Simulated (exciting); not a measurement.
# The Zr L₃ edge of Li₂ZrN₂ from the Bethe–Salpeter equation

Li₂ZrN₂, trigonal, space group P3̄m1 (No. 164), a = 3.278 Å and c = 5.434 Å. The absorbing Zr atom has six N at 2.25 Å as nearest neighbours. The all-electron program exciting solved the Bethe–Salpeter equation for the Zr L₃ edge on LDA bands, with 25 empty bands on 5 × 5 × 2 k-points and a Lorentzian half width of 0.79 eV. One curve leaves out the interaction between the excited electron and the core hole.

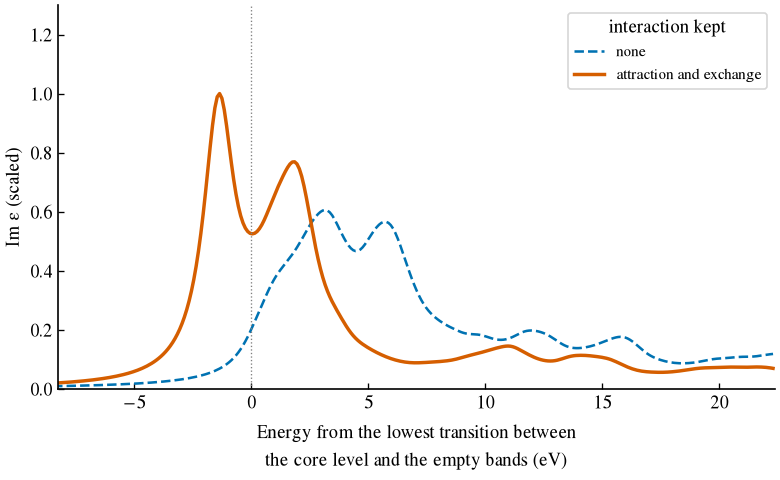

In the range drawn the curve without any interaction is highest at 3.1 and 5.7 eV, the one with the full interaction at −1.4 eV. Of the absorption drawn, the part below 3 eV rises from 26 to 66 %: the attraction between the electron and the hole moves weight down. The maximum at −1.4 eV lies under the onset: there the electron is bound to the core hole. On 50 k-points such energies aren't converged. Leaving out the exchange part of the interaction changes the curve by at most 1 % of its height. With 50 k-points the small features at higher energy aren't all real. Absolute edge energies aren't given, since Kohn–Sham levels miss them by far. The structure is taken as given: this run doesn't tell whether it is the form that the compound takes at room conditions.

Unless a measurement is named, the values are calculated.

Measured cost of this study's runs, whether or not they are used above (exciting, LDA, LAPW, Li2ZrN2, 5 atoms), on shared hosts:

| run | k-mesh | empty bands | hardware | runs | wall time |
| --- | --- | --- | --- | --- | --- |
| SCF | 5×5×3 | – | 2 MPI ranks of Arm Neoverse V1 | 2 | 32 to 34 s each |
| core-level BSE | 5×5×2 | 25 | 2 MPI ranks of Arm Neoverse V1 | 1 | 15 min |
| independent-particle core spectrum, from stored matrix elements | 5×5×2 | 25 | 2 threads of Arm Neoverse V1 | 1 | 3 s |
| core-level BSE without exchange, from stored matrix elements | 5×5×2 | 25 | 2 threads of Arm Neoverse V1 | 1 | 1.9 min |

Each time is that of one step. Some steps read the files of earlier runs, which need not all be listed here.
